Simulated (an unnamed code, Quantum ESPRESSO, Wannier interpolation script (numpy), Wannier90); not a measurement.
## FeCo: anomalous Hall and Nernst conductivities from Wannier functions

How large a transverse current does the Berry curvature of FeCo drive, and how does it follow the filling?

Main program and level: unnamed code; PBEsol, plane waves, spinors with spin–orbit coupling; Wannier interpolation.

## (1) Starting point

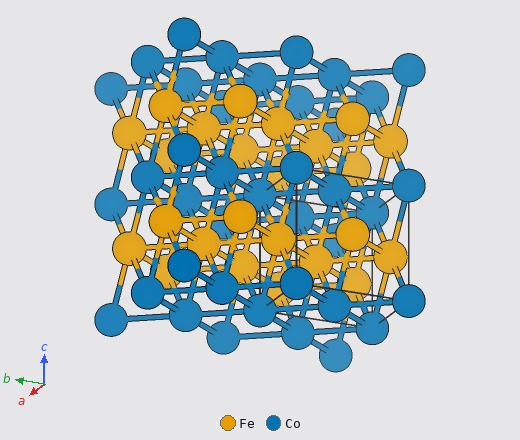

The starting structure, seen from a free direction (iron orange, cobalt blue). 2×2×2 cells are drawn. This picture shows the conventional cell, with its axes. Some periodic images of atoms are drawn too.

The cell is taken from the Materials Project. The cell comes from a database of computed structures and need not be a phase that has been made.

## (2) SCF on spinors

Anomalous and spin Hall currents need spin–orbit coupling here, so the states are spinors from the start. The run fixes the density and the energy scale for the windows of the Wannier step. With the coupling on, the direction of the moments lowers the symmetry and decides which components may be finite. A path through the zone is solved too, as a test for the model.

Starting order: parallel moments, majority spin along (0.00, 0.00, 1.00).

Contents of input.yaml:

```yaml
crystal:
  lattice:
    - [1.41672541, -2.00724855, 0.0]
    - [1.41672541, 2.00724855, 0.0]
    - [0.0, 0.0, 3.99452023]
  atoms:
    - { symbol: Fe, position: [0.5, 0.5, 0.5], spin: 2.8, spin_axis: [0.0, 0.0, 1.0] }
    - { symbol: Co, position: [0.0, 0.0, 0.0], spin: 2.0, spin_axis: [0.0, 0.0, 1.0] }
kpoints:
  mp_grid: { grid: [9, 9, 5] }
  band_path:
    path:
      - [0.0, 0.0, 0.0]
      - [-0.5, 0.5, 0.0]
      - [-0.3745400597, 0.6254599403, 0.0]
      - [0.3745400597, 0.3745400597, 0.0]
      - [0.0, 0.0, 0.0]
      - [0.0, 0.0, 0.5]
    npoints: 15
scf:
  occupations: { method: fermi_dirac, width: 0.05 }
  n_extra_bands: 21
  max_iter: 120
hamiltonian:
  xc: pbesol
  pseudopotentials: { kind: nc_fr }
magnetization:
  noncollinear: true
  spin_orbit: true
basis:
  ecutwfc: 1040.0
output:
  write_bands: true
  eigenvalues: true
checkpoint:
  write: ck
```

Run with:

```
$ dft run input.yaml --threads 2 --pin off --max-ram 6144MiB --backend cpu --events-out ev --progress --plain --runs-dir out
```

Numbers of over 12 decimals in the logs are rounded to 6 here.

The program printed:

```text
Warning: basis.ecutwfc = 1040 eV is below the records' recommended 1306.14654 eV, and the density's cutoff is lower with it unless basis.ecutrho_ratio is high enough to keep the records' density cutoff: compare with a run at a higher cutoff
scf.n_extra_bands = 21 over 33 filled bands (N_el = 33.0): the run solves 54 bands
Engine: dft, aarch64-unknown-linux-gnu
Pseudopotentials: kind: nc_fr
Pseudopotential: Fe, nc_fr, valence charge 16, recommended cutoff 1224.512381 eV (normal), Fe.nc_fr.paw (PseudoDojo's, or run here from an input of PseudoDojo's: the run reads no file of this project's for it)
Pseudopotential: Co, nc_fr, valence charge 17, recommended cutoff 1306.14654 eV (normal), Co.nc_fr.paw (PseudoDojo's, or run here from an input of PseudoDojo's: the run reads no file of this project's for it)
Functional definition: PBEsol
  exchange = pbesol_x
  correlation = pbesol_c
Crystal: 2 atoms, lattice volume = 22.719 Å³
Basis set: ecut = 1040 eV, 1741 PW (Γ)
Bands: 54, of which v1, the nominal top of the filled ones, is band 33 counted from 1 (32 counted from 0)
Symmetry: 4 space group operations + 4 with time reversal
Magnetic group: BNS 65.485 (UNI 583), of the structure as read, at distance tolerance 2.8e-5 Å
k-points: 75 of 405 (time reversal used)
Projection manifold: j_resolved (fully-relativistic pseudo-atomic orbitals)
Non-local potential: Fe, projectors of the file, l = 0: 2, l = 1: 4, l = 2: 4
Non-local potential: Co, projectors of the file, l = 0: 2, l = 1: 4, l = 2: 4
Initial density: superposition of atomic densities (chi_scale 0.1, normalization cell)
Starting moments: Σ|m| = 4.8 μB on 2 of 2 sites
Initial wavefunctions: pseudopotential atomic-orbital guess
Functional: x = pbesol(κ = 0.804, μ = 0.123457), c = pbesol(β = 0.046)
iter 1 solved again at ethr=1.11e-3 eV; its pass at ethr=3.10e-3 eV (dr2=3.68e-1 eV) is discarded
SCF iter   1: F=—  HF=-7564.540155 eV  |F-HF|=—  |Δ(HF+E_count)|=         —  Δρ=1.71e-1  dr2=3.83e-1  dr2_m=1.53e0  ethr=1.11e-3  |M|=4.28e0 ∫|m|=4.33e0 μB  |m|>n=0.0e0 m-floor=0.0e0 τ_xc=0.0e0 mc-row=0.0e0  β_m=0.30  ⟨swp⟩=2.9  Hψ=30245  notcnv=0
preconditioner: auto → none  [metal: Δε(μ)=0.015 eV  Ē_g=13.883 eV  σ=0.050 eV  W_gap=0.08  n_scr=6 (ndim 8)  ℏωp=32.1 eV  f_vac=0.000  D(μ)=2.22/eV (n_scr^D=30)  sad-step TF]
SCF iter   2: F=—  HF=-7564.629776 eV  |F-HF|=—  |Δ(HF+E_count)|=   8.96e-2  Δρ=1.23e-1  dr2=1.40e-1  dr2_m=7.89e-1  ethr=1.11e-3  |M|=4.30e0 ∫|m|=4.39e0 μB  |m|>n=0.0e0 m-floor=0.0e0 τ_xc=1.2e-3 mc-row=0.0e0  β_m=0.30  ⟨swp⟩=2.0  Hψ=5650  notcnv=0  defer=2
SCF iter   3: F=—  HF=-7564.754398 eV  |F-HF|=—  |Δ(HF+E_count)|=   1.25e-1  Δρ=9.39e-2  dr2=1.12e0  dr2_m=4.59e-1  ethr=4.25e-4  |M|=4.23e0 ∫|m|=4.35e0 μB  |m|>n=0.0e0 m-floor=0.0e0 τ_xc=2.2e-3 mc-row=0.0e0  β_m=0.30  ⟨swp⟩=2.8  Hψ=7312  notcnv=0  defer=616
SCF iter   4: F=—  HF=-7564.745468 eV  |F-HF|=—  |Δ(HF+E_count)|=   8.93e-3  Δρ=6.51e-2  dr2=7.76e-3  dr2_m=2.20e-1  ethr=4.25e-4  |M|=4.28e0 ∫|m|=4.43e0 μB  |m|>n=0.0e0 m-floor=0.0e0 τ_xc=2.9e-3 mc-row=0.0e0  β_m=1.00  ⟨swp⟩=2.2  Hψ=4769  notcnv=0  defer=826
SCF iter   5: F=—  HF=-7564.815779 eV  |F-HF|=—  |Δ(HF+E_count)|=   7.03e-2  Δρ=1.74e-2  dr2=4.14e-2  dr2_m=1.59e-2  ethr=2.35e-5  |M|=4.30e0 ∫|m|=4.54e0 μB  |m|>n=0.0e0 m-floor=0.0e0 τ_xc=3.6e-3 mc-row=0.0e0  β_m=1.00  ⟨swp⟩=2.8  Hψ=7642  notcnv=0  defer=835
SCF iter   6: F=—  HF=-7564.818645 eV  |F-HF|=—  |Δ(HF+E_count)|=   2.87e-3  Δρ=7.18e-3  dr2=1.18e-2  dr2_m=1.32e-3  ethr=2.35e-5  |M|=4.31e0 ∫|m|=4.57e0 μB  |m|>n=0.0e0 m-floor=0.0e0 τ_xc=4.5e-3 mc-row=0.0e0  β_m=1.00  ⟨swp⟩=1.9  Hψ=4411  notcnv=0  defer=844
SCF iter   7: F=—  HF=-7564.828301 eV  |F-HF|=—  |Δ(HF+E_count)|=   9.66e-3  Δρ=2.66e-2  dr2=1.90e-1  dr2_m=1.50e-2  ethr=2.35e-5  |M|=4.29e0 ∫|m|=4.55e0 μB  |m|>n=0.0e0 m-floor=0.0e0 τ_xc=5.2e-3 mc-row=0.0e0  β_m=0.30  ⟨swp⟩=2.1  Hψ=5163  notcnv=0  defer=844
SCF iter   8: F=—  HF=-7564.818439 eV  |F-HF|=—  |Δ(HF+E_count)|=   9.86e-3  Δρ=1.94e-3  dr2=2.77e-5  dr2_m=2.19e-4  ethr=2.35e-5  |M|=4.31e0 ∫|m|=4.57e0 μB  |m|>n=0.0e0 m-floor=0.0e0 τ_xc=5.5e-3 mc-row=0.0e0  β_m=1.00  ⟨swp⟩=1.7  Hψ=4945  notcnv=0  defer=839
SCF iter   9: F=—  HF=-7564.818507 eV  |F-HF|=—  |Δ(HF+E_count)|=   6.77e-5  Δρ=6.79e-4  dr2=2.18e-5  dr2_m=3.83e-5  ethr=8.39e-8  |M|=4.31e0 ∫|m|=4.58e0 μB  |m|>n=0.0e0 m-floor=0.0e0 τ_xc=6.0e-3 mc-row=0.0e0  β_m=1.00  ⟨swp⟩=2.0  Hψ=5987  notcnv=0  defer=838
SCF iter  10: F=—  HF=-7564.818514 eV  |F-HF|=—  |Δ(HF+E_count)|=   6.78e-6  Δρ=3.11e-4  dr2=5.76e-6  dr2_m=1.09e-5  ethr=6.62e-8  |M|=4.31e0 ∫|m|=4.58e0 μB  |m|>n=0.0e0 m-floor=0.0e0 τ_xc=6.3e-3 mc-row=0.0e0  β_m=0.30  ⟨swp⟩=2.0  Hψ=4163  notcnv=0  defer=838
Mixer restart at iter 10: flushing history
spin-set hold released at iteration 10 (site moments contracting): the magnetisation degrees of freedom join the quasi-Newton model from the next iteration; the mixer history was flushed
SCF iter  11: F=—  HF=-7564.818520 eV  |F-HF|=—  |Δ(HF+E_count)|=   5.89e-6  Δρ=5.77e-4  dr2=9.05e-5  dr2_m=1.23e-5  ethr=1.74e-8  |M|=4.31e0 ∫|m|=4.58e0 μB  |m|>n=0.0e0 m-floor=0.0e0 τ_xc=6.6e-3 mc-row=0.0e0  β_m=0.24  ⟨swp⟩=2.0  Hψ=4281  notcnv=0  defer=838  recentre
SCF iter  12: F=—  HF=-7564.818518 eV  |F-HF|=—  |Δ(HF+E_count)|=   1.52e-6  Δρ=4.65e-4  dr2=5.88e-5  dr2_m=9.27e-6  ethr=1.74e-8  |M|=4.31e0 ∫|m|=4.58e0 μB  |m|>n=0.0e0 m-floor=0.0e0 τ_xc=6.6e-3 mc-row=0.0e0  β_m=0.04  ⟨swp⟩=2.1  Hψ=4646  notcnv=0  defer=838
SCF iter  13: F=—  HF=-7564.818516 eV  |F-HF|=—  |Δ(HF+E_count)|=   2.46e-6  Δρ=2.07e-4  dr2=2.45e-7  dr2_m=4.74e-6  ethr=1.74e-8  |M|=4.31e0 ∫|m|=4.58e0 μB  |m|>n=0.0e0 m-floor=0.0e0 τ_xc=6.8e-3 mc-row=0.0e0  β_m=0.12  ⟨swp⟩=1.8  Hψ=3743  notcnv=0  defer=838
SCF iter  14: F=—  HF=-7564.818517 eV  |F-HF|=—  |Δ(HF+E_count)|=   1.55e-6  Δρ=7.53e-5  dr2=7.34e-8  dr2_m=6.06e-7  ethr=3.03e-10  |M|=4.31e0 ∫|m|=4.58e0 μB  |m|>n=0.0e0 m-floor=0.0e0 τ_xc=7.4e-3 mc-row=0.0e0  β_m=0.40  ⟨swp⟩=9.6  Hψ=18992  notcnv=0
SCF iter  15: F=-7564.818517 eV  HF=-7564.818518 eV  |F-HF|=6.08e-8  |Δ(HF+E_count)|=   2.00e-7  Δρ=3.55e-5  dr2=8.10e-8  dr2_m=1.48e-8  ethr=2.23e-10  |M|=4.31e0 ∫|m|=4.58e0 μB  |m|>n=0.0e0 m-floor=0.0e0 τ_xc=7.7e-3 mc-row=0.0e0  ⟨swp⟩=3.3  Hψ=9619  notcnv=0
SCF 1 converged in 15 iterations: F = -7564.818517 eV  dr2 = 8.10e-8
NSCF: frozen V_eff on 76 k-points
SCF converged after 15 iterations
Magnetization: |M| = 4.3116 μB,  M = (+0.0000, -0.0000, +4.3116) μB
Absolute magnetization: 4.5781 μB (∫|m|)
  site 0: m = (-0.0000, +0.0000, +2.6187) μB, |m| = 2.6187 μB  (R = 1.01 Å)
  site 1: m = (-0.0000, +0.0000, +1.7984) μB, |m| = 1.7984 μB  (R = 1.01 Å)
Free energy (F): -7564.818517 eV
Harris-Foulkes:  -7564.818518 eV  (|F-HF|=6.08e-8)
Internal energy: -7564.803182 eV  (E = F + TS)
E sigma→0 (E₀):  -7564.810850 eV
Entropy (-TS):   -0.015336 eV (-7.668 meV/atom)
Fermi energy:    18.593464 eV
--- Per-component energies (eV) ---
  E_band       = -466.330353
  E_kinetic    = 3400.522476
  E_local      = -5861.470543  (includes V_loc(G=0)·N_el)
  E_nonlocal   = -705.238453
  E_hartree    = 1876.596317
  E_xc         = -1235.977289
  E_vxc        = -1053.332652  (∫ρ·V_xc dr)
  E_ewald      = -5039.235690
  E_smearing   = -0.015336  (= −TS)
  E_closure    = -0.000000  (closes the sum)
  Σ components = -7564.818517   (vs F -7564.818517, Δ=0.00e0)
--- Band table (eV; the first three rows and the last of 75) ---
  k-point 0: bands = [... 29 lower, 17.5077, 17.5952, 17.7917, 18.1681, 18.4944, 18.5953, 18.9406, 18.9656, ... 17 higher]
  k-point 1: bands = [... 29 lower, 17.2382, 17.4635, 17.6821, 17.7096, 17.8435, 17.9252, 18.8725, 18.9582, ... 17 higher]
  k-point 2: bands = [... 29 lower, 16.9742, 17.0124, 17.1849, 17.4736, 17.7469, 18.1866, 18.6172, 18.9457, ... 17 higher]
  k-point 74: bands = [... 29 lower, 17.6568, 18.1734, 18.2779, 18.7112, 19.2843, 19.5723, 20.8925, 20.9960, ... 17 higher]
```

It took 90 s on 2 threads of Arm Neoverse V1, shared host; peak memory 0.69 GiB; 2.9 min of CPU time.

In the SCF lines HF is the Harris–Foulkes energy and dr2 the Hartree energy of the density residual, in eV; the loop may stop once dr2 is under the threshold and the program's other checks hold. Hψ counts applications of the Hamiltonian.

Numbers from this step:

| Quantity | Value |
| --- | --- |
| Fermi energy | 18.59 eV |
| magnetization | 4.312 μB |

Spin moment about the atom, smooth weight 0.5 Å wide by atom:

| atom | x (μB) | y (μB) | z (μB) | size |
| --- | --- | --- | --- | --- |
| Fe1 | 0.00 | 0.00 | 2.54 | 2.54 |
| Co2 | 0.00 | 0.00 | 1.76 | 1.76 |

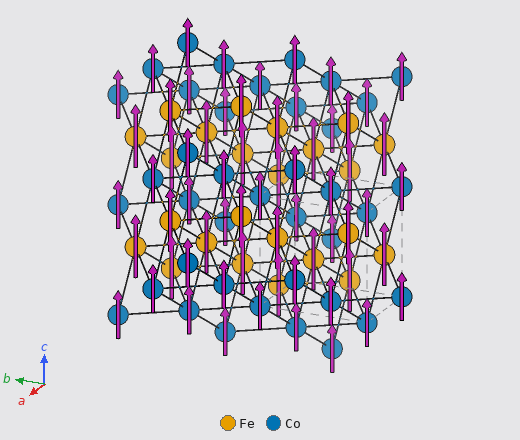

Spin moment about the atom, smooth weight 0.5 Å wide as arrows, the longest 2.54 μB. 2×2×2 conventional cells are drawn. Some periodic images of atoms are drawn too.

The run ends ferromagnetic, in the typed pattern.

The cutoff lies under the one recommended for these potentials, to save time; total energies need not be converged at it.

## (3) Overlaps and projections

The dense sums are done on a tight-binding model made from this coarse mesh. The frozen window covers the Fermi energy, where the model has to be best; the outer window reaches high to give the trial orbitals states to project on.

Trial orbitals: Fe 4s, Fe 4p, Fe 3d, Co 4s, Co 4p and Co 3d (36 spinor functions). The windows are counted from the Fermi energy of the run before: outer to 48.0 eV above it, frozen to 3.0 eV.

input.yaml, the sections that differ from step 2:

```yaml
kpoints:
  mp_grid: { grid: [9, 9, 5] }
checkpoint:
  read: ck
  post_process_only: true
output:
  wannier:
    kmesh: [6, 6, 4]
    projections:
      - { species: Fe, l: s, shell: 4 }
      - { species: Fe, l: p, shell: 4 }
      - { species: Fe, l: d, shell: 3 }
      - { species: Co, l: s, shell: 4 }
      - { species: Co, l: p, shell: 4 }
      - { species: Co, l: d, shell: 3 }
    seedname: w
    disentanglement:
      window: [9.36, 66.59]
      frozen_window: [9.36, 21.59]
      conv_tol: 1.0e-07
      mix: 1.0
    minimise: true
    conv_tol: 1.0e-05
    max_iter: 1500
    write_tb: true
    ahc: { kmesh: [18, 18, 12], sigma_tolerance_s_per_cm: 10.0 }
# crystal, scf, hamiltonian, magnetization, basis: as in step 2
```

The program printed:

```text
[...]
Fe: the file doesn't list 4p, so it is added from the neutral free atom
Co: the file doesn't list 4p, so it is added from the neutral free atom
[...]
Crystal: 2 atoms, lattice volume = 22.719 Å³
Basis set: ecut = 1040 eV, 1741 PW (Γ)
Bands: 54, of which v1, the nominal top of the filled ones, is band 33 counted from 1 (32 counted from 0)
Symmetry: 4 space group operations + 4 with time reversal
[...]
k-points: 75 of 405 (time reversal used)
Projection manifold: j_resolved (fully-relativistic pseudo-atomic orbitals)
[...]
Stability of the state it starts from, as read at its close in the noncollinear treatment: not read negative (Ritz values of 1 − χ₀K, real part plus size of imaginary part, from 0.69 to 5.8, by its mixing steps under the symmetry group of the SCF that read it)
Starting moments: Σ|m| = 4.8 μB on 2 of 2 sites; this step starts from the density that it was given
[...]
NSCF: frozen V_eff on 75 k-points
SCF 1: post-processed at a frozen density
[...]
WARN: eigensolver did not converge (k=2): 4 band(s) unlocked after 20 sweeps at ethr=2.15e-12 eV (storage-precision floor; scheduled 1.00e-12 eV) (lowest unlocked band 49, counted from 0; max residual 3.88e-5 eV among the unlocked bands, 3.88e-5 eV over every band; other slots of this pass that fall short are told together in one closing line; warning suppressed until the next SCF loop or pass starts)
WARN: eigensolver did not converge in 19 slots of this pass, the one above among them; of largest residual over every band (k=41): 2 band(s) unlocked (lowest unlocked band 52, counted from 0; max residual 8.00e-2 eV among the unlocked bands, 8.00e-2 eV over every band); of lowest unlocked band (k=2): band 49
the Wannier pass solved 42 of the 144 points of its mesh, and has the states at the others by symmetry: states obtained by the crystal's operations at points that were solved too leave a residual of 7.47e-13 eV (read by the count's bands and the next), within 1.11e-5 eV
[...]
post-processed at a frozen density (a non-self-consistent diagonalisation pass)
Frozen density: held to its close (this run's Kohn–Sham map moves it by 1.001 times the closing residual that it is held to, a close tighter than 2.5e-8 e/Å³ being held as that figure; up to 4 times is held)
Magnetization: |M| = 4.3116 μB,  M = (-0.0000, +0.0000, +4.3116) μB
Absolute magnetization: 4.5781 μB (∫|m|)
  site 0: m = (+0.0000, +0.0000, +2.6187) μB, |m| = 2.6187 μB  (R = 1.01 Å)
  site 1: m = (+0.0000, -0.0000, +1.7984) μB, |m| = 1.7984 μB  (R = 1.01 Å)
Free energy (F): -7564.818517 eV
[...]
Internal energy: -7564.803182 eV  (E = F + TS)
E sigma→0 (E₀):  -7564.810850 eV
Entropy (-TS):   -0.015336 eV (-7.668 meV/atom)
Fermi energy:    18.593464 eV
[...]
--- Band table (eV; the first three rows and the last of 75) ---
  k-point 0: bands = [... 29 lower, 17.5077, 17.5952, 17.7917, 18.1681, 18.4944, 18.5953, 18.9406, 18.9656, ... 17 higher]
  k-point 1: bands = [... 29 lower, 17.2382, 17.4635, 17.6821, 17.7096, 17.8435, 17.9252, 18.8725, 18.9582, ... 17 higher]
  k-point 2: bands = [... 29 lower, 16.9742, 17.0124, 17.1849, 17.4736, 17.7469, 18.1866, 18.6172, 18.9457, ... 17 higher]
  k-point 74: bands = [... 29 lower, 17.6568, 18.1734, 18.2779, 18.7112, 19.2843, 19.5723, 20.8925, 20.9960, ... 17 higher]
Wannier search: line search 1 of at most 1500: gauge-dependent spread (as the search counts it) 12.7274970 Å², largest recent change 5.0e0 Å² and fall left 3.8e-2 Å² against conv_tol 1.0e-5 Å², 0 stops escaped
WARN: <dir> 1208 periodic images of 1200 elements of H(R) lie 4.88e-4 to 1.95e-3 Å beyond their element's nearest image, near the 9.77e-4 Å window within which an element is shared among its images; whether they share it moves the interpolated H(k) by 3.4e-2 eV (Frobenius norm, root mean square over the Brillouin zone); at the model's own mesh points H(k) does not change
```

Run time: 6.7 min. Hardware: 2 threads; peak memory 1.7 GiB; 13 min of CPU time.

Numbers from this step:

```yaml
gauge_invariant_spread: 20.13 Å²
total_spread: 24.98 Å²
line_searches_of_the_spread: 46
subspace_iterations: 46
mean_miss_of_frozen_states_between_mesh_points: 0.004449 eV
```

w.ahc.toml

```text
mesh = [18, 18, 12]
sigma_tolerance_s_per_cm = 10.0
# the errors of sigma are of its sum over the zone: they say nothing of the Wannier model that is summed
dis_n_iter = 46
dis_converged = true
minimise_n_iter = 46
minimise_converged = true
minimise_end = "settled"
b_vectors_match_mmn = true
fermi_source = "both-meshes"

[[fermi]]
fermi_ev = 18.5792
sigma_source = "wannier-interpolation"
sigma_s_per_cm = [1.0958, -0.9631, -797.6397]

[fermi.scan]
fermi_ev = 18.5792
bz_sum = "stratified"
sigma_s_per_cm = [1.0958, -0.9631, -797.6397]
sigma_error_s_per_cm = [3.9605, 3.8994, 4.6974]
stratified_sigma_s_per_cm = [1.0958, -0.9631, -797.6397]
stratified_standard_error_s_per_cm = [3.9605, 3.8994, 4.6974]
near_crossing_error_s_per_cm = 9.8282
filled_states_min_max = [15, 21]
cells_refined = 1279

[fermi.scan.terms_ang2]
omega_bar = [-0.0000, -0.0000, -0.0017]
d_a = [0.0003, 0.0000, 0.0044]
d_d = [-0.0013, 0.0008, 0.7417]
```

The run warns that some states missed the solver's threshold; the test on the path below shows whether that reached the model.

(Part 1 of 3 ends here.)

[Logs and program files are shortened in this print: banners, set-up blocks, solver, clock and traceback lines can be left out without a mark of their own.]

[Logs are printed without paths, hosts, clocks, repeated set-up lines and the standing remarks that a program may print on its own settings, such as how far it seeks lower states.]

[Hosts, paths, dates, database ids (printed as entryN), source tags and the programs' standing remarks are cut or masked in the printed files.]

[Where a cell is said to come from a database of computed structures, the database is the Materials Project.]

[Lattice constants of own cells that a recipe calls measured were typed without a cited source.]

[This study's Quantum ESPRESSO runs used version 7.5.]
